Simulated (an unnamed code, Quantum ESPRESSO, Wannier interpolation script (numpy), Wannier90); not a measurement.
# Spin Hall response of Ir

Aim: the intrinsic spin Hall conductivity of Ir and its change with filling.

Calculated with the unnamed code; PBE with U = 4 eV on Ir, plane waves, spinors with spin–orbit coupling; Wannier interpolation.

The database entry behind the starting cell differs from later determinations by our own check (0.1 to 0.3 % short, probably kX units), so it need not match the best structure at ambient conditions.

### 1. The structure

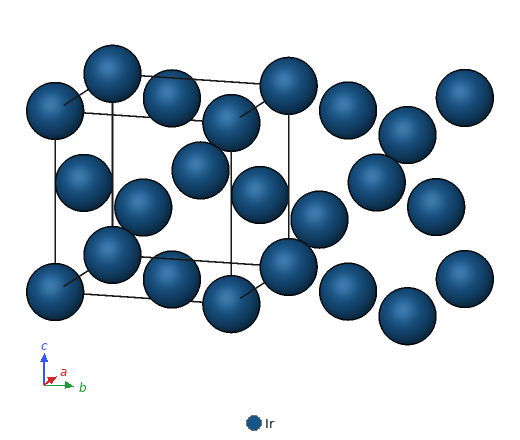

Start, viewed from a free direction; iridium blue. 1×2×1 cells are drawn. This picture shows the conventional cell, with its axes. Some periodic images of atoms are drawn too.

The cell is taken from the Crystallography Open Database. 

### 2. The state with spin–orbit coupling

A spin Hall current needs spin–orbit coupling here, so the states are spinors from the start. The run fixes the density and the energy scale for the windows of the Wannier step. A path through the zone is solved too, as a test for the model.

Input file input.yaml:

```yaml
crystal:
  lattice:
    - [0.0, 1.9156, 1.9156]
    - [1.9156, 0.0, 1.9156]
    - [1.9156, 1.9156, 0.0]
  atoms:
    - { symbol: Ir, position: [0.0, 0.0, 0.0] }
kpoints:
  mp_grid: { grid: [9, 9, 9] }
  band_path:
    path:
      - [0.0, 0.0, 0.0]
      - [0.5, 0.0, 0.5]
      - [0.625, 0.25, 0.625]
      - [0.375, 0.375, 0.75]
      - [0.0, 0.0, 0.0]
      - [0.5, 0.5, 0.5]
    npoints: 15
scf:
  occupations: { method: methfessel_paxton, width: 0.15 }
  n_extra_bands: 11
  max_iter: 120
hamiltonian:
  xc: pbe
  hubbard: { sites: [{ species: Ir, l: d, u_eff: 4.0 }], double_counting: amf }
magnetization:
  noncollinear: true
  spin_orbit: true
output:
  write_bands: true
  eigenvalues: true
checkpoint:
  write: ck
```

Run with:

```
$ dft run input.yaml --threads 2 --pin off --max-ram 6144MiB --backend cpu --events-out ev --progress --plain --runs-dir out
```

Numbers of over 12 decimals in the logs are rounded to 6 here.

The log of the run:

```text
Ir: projections on atomic orbitals take those of the free atom [Kr 4d10 4f14] 5s2 5p6 5d7 6s2, of charge +0.00 (hamiltonian.pseudopotentials.projection_atoms); the dataset's partial waves leave at most 4.2e-6 of an orbital's norm unspanned inside its sphere
scf.n_extra_bands = 11 over 17 filled bands (N_el = 17.0): the run solves 28 bands
Engine: dft, aarch64-unknown-linux-gnu
Pseudopotentials: kind: paw_fr
Pseudopotential: Ir, paw_fr, valence charge 17, recommended cutoff 420 eV (normal), Ir.paw#standard-fr
Functional definition: PBE
  parameter kappa = 0.804
  parameter beta = 0.066725
  exchange = pbe_x(kappa = kappa, mu = beta*pi^2/3)
  correlation = pbe_c(beta = beta)
non-collinear run that drives no moment, with spin-orbit: no starting moment large enough to seed its density (crystal.atoms[].spin), no starting occupations that ask for one, no magnetisation constraint and no magnetic field, so the semilocal B_xc is pinned to zero
Crystal: 1 atoms, lattice volume = 14.059 Å³
Basis set: ecut = 420 eV, 283 PW (Γ)
Bands: 28, of which v1, the nominal top of the filled ones, is band 17 counted from 1 (16 counted from 0)
Symmetry: 48 space group operations + 48 with time reversal
Magnetic group: BNS 225.117 (UNI 1619), of the structure as read, at distance tolerance 2.4e-5 Å
k-points: 35 of 729
Projection manifold: j_resolved (fully-relativistic pseudo-atomic orbitals)
Non-local potential: Ir, projectors of the file, l = 0: 3, l = 1: 4, l = 2: 4, l = 3: 2
PAW form: soft (Blöchl's): semilocal exchange-correlation on the pseudo side does not see the compensation charge
PAW one-centre angular grid: Ir, 590 points (default); XC on 64 Gauss nodes
Initial density: superposition of atomic densities (chi_scale 0.1, normalization cell)
Initial wavefunctions: pseudopotential atomic-orbital guess
Functional: x = pbe(κ = 0.804, μ = 0.219515), c = pbe(β = 0.066725)
iter 1 solved again at ethr=1.34e-3 eV; its pass at ethr=3.10e-3 eV (dr2=2.27e-1 eV) is discarded
SCF iter   1: F=—  HF=-11967.264575 eV  |F-HF|=—  |Δ(HF+E_count)|=         —  Δρ=4.72e-2  dr2=2.28e-1  dr2_m=0.00e0 (ungated)  ethr=1.34e-3  |M|=0.00e0 ∫|m|=0.00e0 μB  |m|>n=0.0e0 m-floor=0.0e0 τ_xc=0.0e0  β_m=0.30  ⟨swp⟩=1.8  Hψ=5791  notcnv=0
preconditioner: auto → none  [insulator: Δε(μ)=0.170 eV  Ē_g=16.223 eV  σ=0.150 eV  W_gap=0.73  n_scr=0 (ndim 8)  ℏωp=29.7 eV  f_vac=0.000  D(μ)=0.34/eV (n_scr^D=0)  ε∞_Penn≈4.4]
SCF iter   2: F=—  HF=-11967.237368 eV  |F-HF|=—  |Δ(HF+E_count)|=   2.72e-2  S|Δr|=    0.00e0  Δρ=2.65e-2  dr2=4.47e-2  dr2_m=0.00e0 (ungated)  ethr=1.34e-3  |M|=0.00e0 ∫|m|=0.00e0 μB  |m|>n=0.0e0 m-floor=0.0e0 τ_xc=0.0e0  β_m=0.50  ⟨swp⟩=2.5  Hψ=1490  notcnv=0
SCF iter   3: F=—  HF=-11967.269163 eV  |F-HF|=—  |Δ(HF+E_count)|=   3.18e-2  S|Δr|=    0.00e0  Δρ=7.95e-3  dr2=1.74e-3  dr2_m=0.00e0 (ungated)  ethr=2.63e-4  |M|=0.00e0 ∫|m|=0.00e0 μB  |m|>n=0.0e0 m-floor=0.0e0 τ_xc=0.0e0  β_m=0.62  ⟨swp⟩=2.3  Hψ=1338  notcnv=0
SCF iter   4: F=—  HF=-11967.277638 eV  |F-HF|=—  |Δ(HF+E_count)|=   8.48e-3  S|Δr|=    0.00e0  Δρ=2.40e-3  dr2=1.65e-4  dr2_m=0.00e0 (ungated)  ethr=1.02e-5  |M|=0.00e0 ∫|m|=0.00e0 μB  |m|>n=0.0e0 m-floor=0.0e0 τ_xc=0.0e0  β_m=0.81  ⟨swp⟩=1.0  Hψ=1172  notcnv=0
SCF iter   5: F=—  HF=-11967.278355 eV  |F-HF|=—  |Δ(HF+E_count)|=   7.17e-4  S|Δr|=    0.00e0  Δρ=1.90e-4  dr2=1.65e-6  dr2_m=0.00e0 (ungated)  ethr=9.68e-7  |M|=0.00e0 ∫|m|=0.00e0 μB  |m|>n=0.0e0 m-floor=0.0e0 τ_xc=0.0e0  β_m=0.83  ⟨swp⟩=2.4  Hψ=1354  notcnv=0
SCF iter   6: F=—  HF=-11967.278373 eV  |F-HF|=—  |Δ(HF+E_count)|=   1.73e-5  S|Δr|=    0.00e0  Δρ=1.11e-4  dr2=3.73e-7  dr2_m=0.00e0 (ungated)  ethr=5.88e-10  |M|=0.00e0 ∫|m|=0.00e0 μB  |m|>n=0.0e0 m-floor=0.0e0 τ_xc=0.0e0  β_m=0.91  ⟨swp⟩=6.0  Hψ=4018  notcnv=0
SCF iter   7: F=-11967.278376 eV  HF=-11967.278376 eV  |F-HF|=4.39e-8  |Δ(HF+E_count)|=   2.96e-6  S|Δr|=    0.00e0  Δρ=1.50e-5  dr2=5.35e-9  dr2_m=0.00e0 (ungated)  ethr=5.88e-10  |M|=0.00e0 ∫|m|=0.00e0 μB  |m|>n=0.0e0 m-floor=0.0e0 τ_xc=0.0e0  ⟨swp⟩=3.0  Hψ=2524  notcnv=0
SCF 1 converged in 7 iterations: F = -11967.278376 eV  dr2 = 5.35e-9
  greatest PAW one-centre occupation: 1.000 electrons in one spin orbital (limit 2), on the Ir atom at site 0 (counted from 0), in its partial waves of l = 0
NSCF: frozen V_eff on 76 k-points
SCF converged after 7 iterations
Stability not checked: this state was not tested for a lower state beside it, because cold or Methfessel-Paxton smearing, or corrected tetrahedra, fill the levels in a way that the test cannot read (fill_not_monotonic; see scf.lower_state_search)
Magnetization: |M| = 0.0000 μB,  M = (+0.0000, +0.0000, +0.0000) μB
Absolute magnetization: 0.0000 μB (∫|m|)
  site 0: m = (+0.0000, +0.0000, +0.0000) μB, |m| = 0.0000 μB  (R = 1.12 Å)
Free energy (F): -11967.278376 eV
Harris-Foulkes:  -11967.278376 eV  (|F-HF|=4.39e-8)
Internal energy: -11967.278502 eV  (E = F + TS)
E sigma→0 (E₀):  -11967.278407 eV
Entropy (-TS):   0.000126 eV (0.126 meV/atom)
Fermi energy:    25.929703 eV
--- Per-component energies (eV) ---
  E_band       = -83.930898
  E_kinetic    = 623.086715
  E_local      = -1053.652019  (includes V_loc(G=0)·N_el)
  E_nonlocal   = 64.635787
  E_hartree    = 405.945422
  E_xc         = -268.147762
  E_vxc        = -300.465439  (∫ρ·V_xc dr)
  E_hubbard    = -0.124983  (on-site DFT+U / exact-exchange correction)
  E_vhub       = -0.249955  (the Hubbard potential's part of the band-sum identity)
  E_paw        = -9248.954346  (= ΣΔE_a)
  E_vpaw       = -229.176916  (= ΣTr[D̂ρ^β])
  E_aug_tail   = 0.000059  (compensation charges beyond the density's cutoff)
  E_ewald      = -2490.067375
  E_smearing   = 0.000126  (= −TS)
  E_closure    = -0.000000  (closes the sum)
  Σ components = -11967.278376   (vs F -11967.278376, Δ=0.00e0)
DFT+U double counting: amf (around mean field; hamiltonian.hubbard.double_counting)
--- Hubbard shell moments (per corrected site; Tr N, ν in electrons; μ in μ_B) ---
  shell 0: Tr N=7.8220  μ_S=(+0.0000, +0.0000, +0.0000)  μ_L=(-0.0000, +0.0000, -0.0000)  μ=(+0.0000, +0.0000, -0.0000)  ν=0.1485 (axis n/a)
--- Band table (eV; the first three rows and the last of 35) ---
  k-point 0: bands = [... 13 lower, 21.7525, 22.9176, 22.9176, 24.8819, 24.8819, 24.8819, 24.8819, 39.6108, ... 7 higher]
  k-point 1: bands = [... 13 lower, 21.8554, 23.0427, 23.0427, 24.6463, 24.6463, 24.8815, 24.8815, 40.5256, ... 7 higher]
  k-point 2: bands = [... 13 lower, 21.8726, 23.3238, 23.3238, 24.5513, 24.5513, 25.2704, 25.2704, 40.1752, ... 7 higher]
  k-point 34: bands = [... 13 lower, 21.5201, 24.3673, 24.3673, 27.5001, 27.5001, 32.6230, 32.6230, 35.3268, ... 7 higher]
Occupation matrices written to <dir>
```

The job ended after 7.3 s (2 threads of Arm Neoverse N1, shared host; peak memory 0.32 GiB; 13 s of CPU time).

This step gave:

| Item | Value |
| --- | --- |
| Fermi energy | 25.93 eV |

The run, held to time reversal, converged; its Fermi energy lies at 25.93 eV on this program's zero.

### 3. The Wannier set

The dense sums are done on a tight-binding model made from this coarse mesh. The frozen window covers the Fermi energy, where the model has to be best; the outer window reaches high to give the trial orbitals states to project on.

Trial orbitals: Ir 6s, Ir 6p and Ir 5d (18 spinor functions). The windows are counted from the Fermi energy of the run before: outer to 42.7 eV above it, frozen to 3.0 eV.

input.yaml, the sections that differ from step 2:

```yaml
kpoints:
  mp_grid: { grid: [9, 9, 9] }
checkpoint:
  read: ck
output:
  wannier:
    kmesh: [6, 6, 6]
    projections:
      - { species: Ir, l: s, shell: 6 }
      - { species: Ir, l: p, shell: 6 }
      - { species: Ir, l: d, shell: 5 }
    seedname: w
    disentanglement: { window: [14.72, 68.64], frozen_window: [14.72, 28.93] }
# crystal, scf, hamiltonian, magnetization: as in step 2
```

The log of the run:

```text
[...]
Ir: the file doesn't list 6p, so it is added from the neutral free atom; the dataset's partial waves leave at most 6.5e-2 of an orbital's norm unspanned inside its sphere
[...]
Crystal: 1 atoms, lattice volume = 14.059 Å³
Basis set: ecut = 420 eV, 283 PW (Γ)
Bands: 28, of which v1, the nominal top of the filled ones, is band 17 counted from 1 (16 counted from 0)
Symmetry: 48 space group operations + 48 with time reversal
[...]
k-points: 35 of 729
Projection manifold: j_resolved (fully-relativistic pseudo-atomic orbitals)
[...]
Stability of the state it starts from, as read at its close in the noncollinear treatment: not read, because cold or Methfessel-Paxton smearing, or corrected tetrahedra, fill the levels in a way that the test cannot read (fill_not_monotonic)
[...]
SCF iter   2: F=-11967.278376 eV  HF=-11967.278376 eV  |F-HF|=3.04e-8  |Δ(HF+E_count)|=   2.50e-8  S|Δr|=    0.00e0  Δρ=1.22e-5  dr2=3.61e-9  dr2_m=0.00e0 (ungated)  ethr=3.02e-11  |M|=0.00e0 ∫|m|=0.00e0 μB  |m|>n=0.0e0 m-floor=0.0e0 τ_xc=0.0e0  ⟨swp⟩=4.6  Hψ=2839  notcnv=0
SCF 1 converged in 2 iterations: F = -11967.278376 eV  dr2 = 3.61e-9
[...]
NSCF: frozen V_eff on 19 k-points
the Wannier pass solved 19 of the 216 points of its mesh, and has the states at the others by symmetry: states obtained by the crystal's operations at points that were solved too leave a residual of 5.60e-13 eV (read by the count's bands and the next), within 4.76e-6 eV
[...]
SCF converged after 2 iterations
[...]
Magnetization: |M| = 0.0000 μB,  M = (+0.0000, +0.0000, +0.0000) μB
Absolute magnetization: 0.0000 μB (∫|m|)
  site 0: m = (+0.0000, +0.0000, +0.0000) μB, |m| = 0.0000 μB  (R = 1.12 Å)
Free energy (F): -11967.278376 eV
[...]
Internal energy: -11967.278502 eV  (E = F + TS)
E sigma→0 (E₀):  -11967.278407 eV
Entropy (-TS):   0.000126 eV (0.126 meV/atom)
Fermi energy:    25.929701 eV
[...]
DFT+U double counting: amf (around mean field; hamiltonian.hubbard.double_counting)
--- Hubbard shell moments (per corrected site; Tr N, ν in electrons; μ in μ_B) ---
  shell 0: Tr N=7.8220  μ_S=(-0.0000, +0.0000, +0.0000)  μ_L=(-0.0000, +0.0000, -0.0000)  μ=(-0.0000, +0.0000, -0.0000)  ν=0.1485 (axis n/a)
--- Band table (eV; the first three rows and the last of 35) ---
  k-point 0: bands = [... 13 lower, 21.7525, 22.9177, 22.9177, 24.8819, 24.8819, 24.8819, 24.8819, 39.6108, ... 7 higher]
  k-point 1: bands = [... 13 lower, 21.8554, 23.0428, 23.0428, 24.6463, 24.6463, 24.8815, 24.8815, 40.5256, ... 7 higher]
  k-point 2: bands = [... 13 lower, 21.8726, 23.3239, 23.3239, 24.5513, 24.5513, 25.2704, 25.2704, 40.1752, ... 7 higher]
  k-point 34: bands = [... 13 lower, 21.5201, 24.3673, 24.3673, 27.5001, 27.5001, 32.6230, 32.6230, 35.3268, ... 7 higher]
Occupation matrices written to <dir>
```

It took 16 s on 2 threads; peak memory 0.58 GiB; 28 s of CPU time.

The run wrote the overlaps, projections and energies for the next step.

### 4. Interpolation on dense meshes

Now the model is summed over the zone. Several meshes show the convergence; the finer ones use the symmetry of the state to skip equivalent points.

A script picks the subspace from the projections, lowers the spread by a short descent, and takes spin and orbital operators from the orthonormalised projections. Pairs of states closer than 0.02 eV are damped in the spin and orbital sums (the key broadening serves the optics alone). Meshes are rounded to multiples of the Wannier mesh, and the results are averaged over the point group, which imposes its zeros and equalities. The tops of the windows are set anew from the energies on the Wannier mesh. 

Input file berry.in:

```
seed = w
model = projections
fermi_energy = 25.92970
temperature = 100
threads = 2
electrons = 9
meshes = 42 42 42  96 96 96  144 144 144
reduce_mesh = true
outer_window = 14.72 65.34
frozen_window = 14.72 28.93
subspace_iterations = 15
spread_steps = 150
start = atomic
broadening = 0.05
bands_file = bands.tsv
path = 0 0 0  0.5 0 0.5  0.625 0.25 0.625  0.375 0.375 0.75  0 0 0  0.5 0.5 0.5
check_window = 1.5
```

Run with:

```
$ python berry.py berry.in
```

The log of the run:

```text
Wannier interpolation of Berry-phase quantities

 bands 44, functions 18, k-points 216 (6 6 6), neighbours 8
 states in the outer window: 30 to 34; frozen: 10 to 12
 subspace: Omega_I = 15.2513 A^2 after 15 iterations; least singular value of the projections 8.02e-02; spread descent 15 steps; share on the trial orbitals 0.9905
 total spread 24.8701 A^2
   n      centre (A)                     spread (A^2)
   1    0.0000    0.0000    0.0000     1.6778
   2    0.0000    0.0000    0.0000     1.6778
   3    0.0000    0.0000    0.0000     2.1986
   4    0.0000    0.0000    0.0000     2.1986
   5    0.0000    0.0000    0.0000     2.1989
   6    0.0000    0.0000    0.0000     2.1989
[...]
sums are averaged over 96 operations of the point group (48 with time reversal)
 Fermi level of the model for 9 electrons at 100 K: 26.1311 eV (+201 meV from the typed one)

 bands on the path within 1.5 eV of the Fermi level: miss against the run's own, r.m.s. 14.9 meV, largest 108 meV (524 levels)
 model ready after 15 s

 anomalous Hall conductivity at the Fermi level (S/cm)
   mesh            T = 0: yz          zx          xy    |  T: yz          zx          xy       seconds   points summed
   42   42   42          0.0         0.0         0.0  |         0.0         0.0         0.0      35.0     74088
   96   96   96          0.0         0.0         0.0  |         0.0         0.0         0.0      14.9     31320
  144  144  144          0.0         0.0         0.0  |         0.0         0.0         0.0      41.9     89208
 mesh 42 42 42: spin Hall z:xy x:yz y:zx     362.6     362.6     362.6; orbital    5100.4    5100.4    5100.4; Nernst   0.000   0.000   0.000
 mesh 96 96 96: spin Hall z:xy x:yz y:zx     362.1     362.1     362.1; orbital    5103.3    5103.3    5103.3; Nernst   0.000   0.000   0.000
 mesh 144 144 144: spin Hall z:xy x:yz y:zx     362.7     362.7     362.7; orbital    5099.0    5099.0    5099.0; Nernst   0.000   0.000   0.000
 largest part removed by the averaging on the shifted mesh 42 42 42 (noise of model and mesh): ahc 0, shc 4, ohc 6

 at the Fermi level, T = 100 K: states below 9.001, density of states 0.815 /eV a cell
[...]
plasma energies xx yy zz (eV):    9.179    9.179    9.179
[...]
spin Hall conductivity ((hbar/e) S/cm); rows current, columns field
   x         0.0        0.0        0.0
             0.0        0.0      362.7
             0.0     -362.7        0.0
   y         0.0        0.0     -362.7
             0.0        0.0        0.0
           362.7        0.0        0.0
   z         0.0      362.7        0.0
          -362.7        0.0        0.0
             0.0        0.0        0.0
 orbital (atom-centred) Hall conductivity ((hbar/e) S/cm); rows current, columns field
   x         0.0        0.0        0.0
             0.0        0.0     5099.0
             0.0    -5099.0        0.0
   y         0.0        0.0    -5099.0
             0.0        0.0        0.0
          5099.0        0.0        0.0
   z         0.0     5099.0        0.0
         -5099.0        0.0        0.0
             0.0        0.0        0.0
[...]
done after 107 s
```

The job ended after 1.8 min (2 threads; peak memory 0.31 GiB; 3.5 min of CPU time).

Counting electrons on the dense mesh moves the Fermi energy by +201 meV from the typed one; the mesh and smearing of the self-consistent run and the miss of the model all enter. All sums of the script use the moved value.

The model follows the run's bands within 1.5 eV of the Fermi energy to 15 meV r.m.s. and 108 meV at worst, inside the 50 and 400 meV that were set as limits.

Wannier model against the run's bands. The electronic bands at the labelled points (eV, zero at the Fermi level of the self-consistent run; # counts the bands kept):

```csv
point,#3,#4,#5,#6,#7,#8,#9,#10
Γ,-4.18,-4.18,-3.01,-3.01,-1.05,-1.05,-1.05,-1.05
X,0.62,0.62,1.45,1.45,1.52,1.52,2.49,2.49
U,-2.77,-2.77,-0.95,-0.95,1.08,1.08,6.45,6.45
K,-2.77,-2.77,-0.95,-0.95,1.08,1.08,6.45,6.45
Γ,-4.18,-4.18,-3.01,-3.01,-1.05,-1.05,-1.05,-1.05
L,-3.46,-3.46,-0.81,-0.81,0.75,0.75,1.52,1.52
```

The same for DFT:

```csv
point,#3,#4,#5,#6,#7,#8,#9,#10
Γ,-4.18,-4.18,-3.01,-3.01,-1.05,-1.05,-1.05,-1.05
X,0.62,0.62,1.45,1.45,1.52,1.52,2.49,2.49
U,-2.79,-2.79,-0.96,-0.96,1.08,1.08,6.35,6.35
K,-2.79,-2.79,-0.96,-0.96,1.08,1.08,6.35,6.35
Γ,-4.18,-4.18,-3.01,-3.01,-1.05,-1.05,-1.05,-1.05
L,-3.46,-3.46,-0.81,-0.81,0.75,0.75,1.52,1.52
```

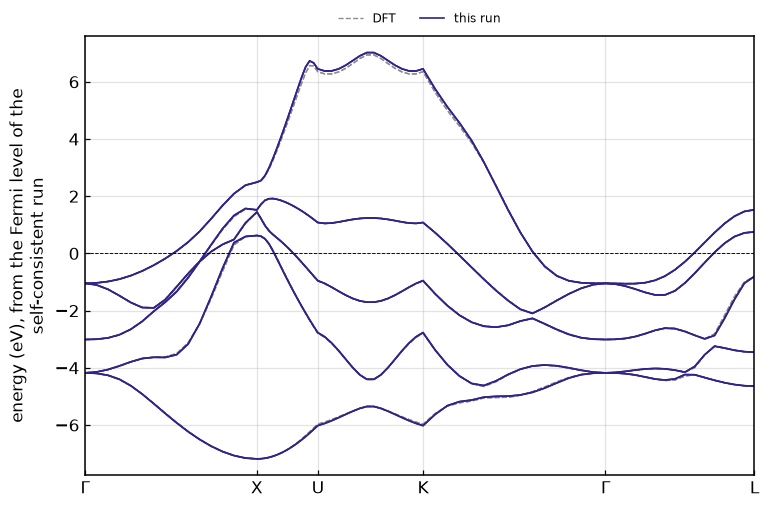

Electronic bands along the path; dashed: DFT.

On the meshes from coarse to fine the spin Hall component z:xy at 100 K reads 363, 362 and 363 (hbar/e) S/cm. The last step changes it by under 1 %, so at the Fermi energy the sum has settled for this model.

T = 100 K, mesh [144, 144, 144]. The spin Hall conductivity, z:xy = x:yz = y:zx by shift of the Fermi energy, zero at the neutral filling:

```csv
shift of the Fermi energy (eV),"spin Hall conductivity, z:xy = x:yz = y:zx ((hbar/e) S/cm)"
-1.4,-779
-1.2,-657
-1.0,-492
-0.8,-370
-0.6,-240
-0.4,3.7
-0.2,198
0.0,363
0.2,536
0.4,796
0.6,1219
0.8,1689
1.0,1885
1.2,1832
1.4,1666
```

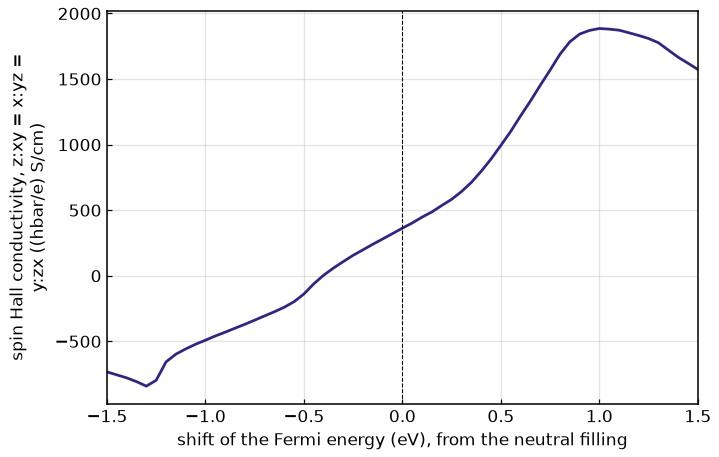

Spin Hall conductivity, z:xy = x:yz = y:zx against shift of the Fermi energy.

(Continued in part 2 of 2.)

[Logs and program files are shortened in this print: banners, set-up blocks, solver, clock and traceback lines can be left out without a mark of their own.]

[Logs are printed without paths, hosts, clocks, repeated set-up lines and the standing remarks that a program may print on its own settings, such as how far it seeks lower states.]

[Hosts, paths, dates, database ids (printed as entryN), source tags and the programs' standing remarks are cut or masked in the printed files.]

[Where a cell is said to come from a database of computed structures, the database is the Materials Project.]

[Lattice constants of own cells that a recipe calls measured were typed without a cited source.]

[This study's Quantum ESPRESSO runs used version 7.5.]
